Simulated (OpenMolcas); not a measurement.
**Energy and gradient calculation of SiO$_{2}$ (part 1 of 2)**

The run: energy and gradient calculation of SiO$_{2}$, SMILES O=[Si]=O. Method and program: B3LYP/6-31G*, RKS (OpenMolcas 26.06).

The geometry comes from this level: PBE0-D4/def2-TZVP.

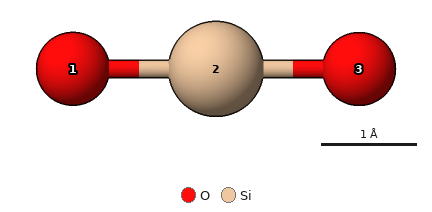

Figure 1. The structure as given in the input (ball-and-stick view, seen on its broad side; atoms are numbered from 1 in the order of the input).

### The input
```
* O2Si Kohn-Sham DFT
&GATEWAY
BasLib=$CurrDir
Coord
3
bohr
O      1.31851861     2.32360724     0.98031432
Si    -0.00001890     0.00000000     0.00000000
O     -1.31851861    -2.32362614    -0.98031432
Basis=6-31Gs
Group=NoSym
&SEWARD
GridInput
Grid=UltraFine
End of Grid
&SCF
KSDFT=B3LYP
Thresholds=1e-10 1e-07 1e-07 1e-05
PrOrbitals=1
&ALASKA
```

Machine: 1 thread of Arm Neoverse V1, 24 GiB of memory available, shared host.

Launch command:
```bash
export MOLCAS_MEM=1860
pymolcas test.input > test.log
```

### Log
```
--- Start Module: gateway ---

                                              &GATEWAY

                       available to each process: 1.9 GB of memory, 1 thread

 Basis Set     1 Label: O.6-31GS
 Basis set is read from library:.
 basistype.tbl is not found

 Basis Set     2 Label: SI.6-31GS
 Basis set is read from library:.
 basistype.tbl is not found

 Basis Set     3 Label: O.6-31GS
 Basis set is read from library:.
 basistype.tbl is not found

++    Symmetry information:
      ---------------------

                    Character Table for C1

                             E
                    a        1  x, y, xy, Rz, z, xz, Ry, yz, Rx, I
--

++    Basis set information:
      ----------------------

      Basis set label: O.6-31GS.........

      Electronic valence basis set:
      ------------------
      Associated Effective Charge   8.000000 au
      Associated Actual Charge      8.000000 au
      Nuclear Model: Point charge

      Shell  nPrim  nBasis  Cartesian Spherical Contaminant
         s      10       3        X
         p       4       2        X
         d       1       1                 X

      Basis set label: SI.6-31GS.........

      Electronic valence basis set:
      ------------------
      Associated Effective Charge  14.000000 au
      Associated Actual Charge     14.000000 au
      Nuclear Model: Point charge

      Shell  nPrim  nBasis  Cartesian Spherical Contaminant
         s      16       4        X
         p      10       3        X
         d       1       1                 X

      Basis set label: O.6-31GS.........

      Electronic valence basis set:
      ------------------
      Associated Effective Charge   8.000000 au
      Associated Actual Charge      8.000000 au
      Nuclear Model: Point charge

      Shell  nPrim  nBasis  Cartesian Spherical Contaminant
         s      10       3        X
         p       4       2        X
         d       1       1                 X
--

++    Molecular structure info:
      -------------------------

                    ************************************************
                    **** Cartesian Coordinates / bohr, angstrom ****
                    ************************************************

     Center  Label                x              y              z                     x              y              z
        1      O1               1.318519       2.323607       0.980314              0.697730       1.229600       0.518760
        2      SI2             -0.000019       0.000000       0.000000             -0.000010       0.000000       0.000000
        3      O3              -1.318519      -2.323626      -0.980314             -0.697730      -1.229610      -0.518760

                    ***************************************
                    *    InterNuclear Distances / bohr    *
                    ***************************************

               1 O1            2 SI2           3 O3
    1 O1       0.000000
    2 SI2      2.845823        0.000000
    3 O3       5.691644        2.845821        0.000000

                    *******************************************
                    *    InterNuclear Distances / angstrom    *
                    *******************************************

               1 O1            2 SI2           3 O3
    1 O1       0.000000
    2 SI2      1.505945        0.000000
    3 O3       3.011888        1.505944        0.000000

                    **************************************
                    *    Valence Bond Angles / degree    *
                    **************************************
                          Atom centers                 Phi
                      1 O1       2 SI2      3 O3       180.00
--

            Nuclear Potential Energy             89.95643906 au

--- Stop Module: gateway /rc=_RC_ALL_IS_WELL_ ---

--- Start Module: seward ---

                                              &SEWARD

                       available to each process: 1.9 GB of memory, 1 thread

               SEWARD will generate:
                  Multipole Moment integrals up to order  2
                  Kinetic Energy integrals
                  Nuclear Attraction integrals (point charge)
                  One-Electron Hamiltonian integrals
                  Velocity integrals
                  Orbital angular momentum around ( -0.0000  -0.0000  -0.0000 )
                  Velocity quadrupole around ( -0.0000  -0.0000  -0.0000 )
                  Two-Electron Repulsion integrals

                   Integrals are discarded if absolute value <: 1.00E-14
                   Integral cutoff threshold is set to       <: 1.00E-16

            Nuclear Potential Energy             89.95643906 au

      Basis set specifications :
      Symmetry species         a
      Basis functions           46

--- Stop Module: seward /rc=_RC_ALL_IS_WELL_ ---

--- Start Module: scf ---

                                                &SCF

                       available to each process: 1.9 GB of memory, 1 thread

 ###############################################################################
 ###     Minimized-density-differences option turned off!                    ###
 ###############################################################################
++    Input section:
      --------------

      Header of the integral files:

      Cartesian coordinates in angstrom:
      -----------------------------------------------------
      No.  Label        X            Y            Z
      -----------------------------------------------------
       1   O1         0.69773000   1.22960000   0.51876000
       2   SI2       -0.00001000   0.00000000   0.00000000
       3   O3        -0.69773000  -1.22961000  -0.51876000
      -----------------------------------------------------
      Nuclear repulsion energy =   89.95643906
--

++    Orbital specifications:
      -----------------------

      Symmetry species               1
                                     a
      Frozen orbitals                0
      Occupied orbitals             15
      Secondary orbitals            31
      Deleted orbitals               0
      Total number of orbitals      46
      Number of basis functions     46
--

      Molecular charge                           0.000

      Numerical integration parameters
      --------------------------------
      Radial quadrature type:                         MHL
      Size of radial grid:                            99
      Lebedev angular grid:                           41
      Angular grid pruned with the crowding factor:  1.00E+10
                                 and fading factor:  1.00E+01
      Screening threshold for integral computation:   1.00E-11
      Radial quadrature accuracy:                     1.00E-25
      Maximum batch size:                             128
      AO values are stored on disk
      The same grid will be used for all iterations.

      DFT functional specifications
      -----------------------------
      Using Libxc version: 6.2.2
      Please cite the following reference:
      S. Lehtola, C. Steigemann, M. J.T. Oliveira, and M. A.L. Marques.,  SoftwareX 7, 1–5 (2018) doi:10.1016/j.softx.2017.11.002

      * B3LYP

++    Optimization specifications:
      ----------------------------

      SCF Algorithm: Conventional
      D(i)-D(i-1) density differences are used
      Number of density matrices in core                 5
      Maximum number of NDDO SCF iterations            400
      Maximum number of HF SCF iterations              400
      Threshold for SCF energy change             1.00E-10
      Threshold for density matrix                1.00E-07
      Threshold for Fock matrix                   1.00E-07
      Threshold for linear dependence             1.00E-09
      Threshold at which DIIS is turned on        1.50E-01
      Maximum depth in the DIIS procedure                5
      Maximum depth in the BFGS Hessian update          30
      Threshold at which QNR/C2DIIS is turned on  7.50E-02
      Threshold for Norm(delta) (QNR/C2DIIS)      1.00E-05
      All orbitals punched on: SCFORB
--

      Input vectors read from INPORB
      Orbital file label: *Guess orbitals

++ Convergence information
                                   B3LYP      iterations: Energy and convergence statistics

Iter     Tot. B3LYP      One-elec.       Two-elec.     Energy      Max Dij or  Max Fij      DNorm      TNorm      AccCon     Time
         Energy          Energy          Energy        Change      Delta Norm                                                in Sec.
   1  -439.378151963  -817.382618755   288.048027735   0.00E+00    9.00E-01*   2.02E-01*    7.11E+00   1.14E+02   None         0.
   2  -437.969606870  -814.157443378   286.231397450   1.41E+00*   1.83E-01*   1.12E-01*    4.56E+00   1.14E+02   EDIIS        0.
   3  -439.885541664  -817.882949409   288.040968686  -1.92E+00*   2.83E-01*   6.07E-02*    1.56E+00   1.14E+02   EDIIS        0.
   4  -439.798564707  -819.411153671   289.656149906   8.70E-02*   7.17E-02*   3.05E-02*    1.08E+00   1.14E+02   EDIIS        0.
   5  -439.918104976  -817.828273774   287.953729739  -1.20E-01*   1.86E-02*   9.96E-03*    3.32E-01   1.14E+02   c2DIIS       0.
   6  -439.922482020  -818.053380547   288.174459468  -4.38E-03*   1.58E-02*   5.06E-03*    1.40E-01   1.14E+02   QNRc2DIIS    0.
   7  -439.922687656  -817.759282779   287.880156065  -2.06E-04*   6.79E-03*   2.39E-03*    8.72E-02   1.14E+02   QNRc2DIIS    0.
   8  -439.922778365  -817.826435652   287.947218228  -9.07E-05*   1.91E-03*   1.22E-03*    3.45E-02   1.14E+02   QNRc2DIIS    0.
   9  -439.922791408  -817.854387301   287.975156835  -1.30E-05*   1.53E-05*   7.62E-06*    5.69E-03   1.14E+02   QNRc2DIIS    0.
  10  -439.922791409  -817.854429868   287.975199401  -4.90E-10*   4.84E-06    8.72E-07*    7.81E-05   1.14E+02   QNRc2DIIS    0.
  11  -439.922791409  -817.854449898   287.975219431   2.89E-11*   3.52E-06    2.47E-06*    1.64E-05   1.14E+02   QNRc2DIIS    0.
  12  -439.922791409  -817.854452103   287.975221636  -3.90E-11    6.99E-08    7.93E-08     1.11E-05   1.14E+02   QNRc2DIIS    0.

       Convergence after  12 Iterations
--

 *****************************************************************************************************************************
 *                                             SCF/KS-DFT Program, Final results                                             *
 *                                                       Final Results                                                       *
 *****************************************************************************************************************************

::    Total KS-DFT energy                            -439.9227914088
      One-electron energy                            -817.8544521026
      Two-electron energy                             287.9752216357
      Nuclear repulsion energy                         89.9564390581
      Kinetic energy (interpolated)                   438.3901072537
      Virial theorem                                    1.0034961650
      Total spin, S(S+1)                                0.0000000000
      Total spin, S                                     0.0000000000
      Max non-diagonal density matrix element           0.0000000656
      Max non-diagonal Fock matrix element              0.0000000032

      All orbitals with orbital energies smaller than  E(LUMO)+0.5 are printed

++    Molecular orbitals:
      -------------------

      Title: RKS-DFT orbitals

      Molecular orbitals for symmetry species 1: a

          Orbital            1         2         3         4         5         6         7         8         9        10
          Energy          -66.2017  -19.1706  -19.1706   -5.3647   -3.7244   -3.7244   -3.7184   -0.9939   -0.9668   -0.4647
          Occ. No.          2.0000    2.0000    2.0000    2.0000    2.0000    2.0000    2.0000    2.0000    2.0000    2.0000
```

Cost: the OpenMolcas run behind this (3 atoms in its input) took 6.9 s on one thread of Arm Neoverse V1. The machine was shared, so the time is rough.
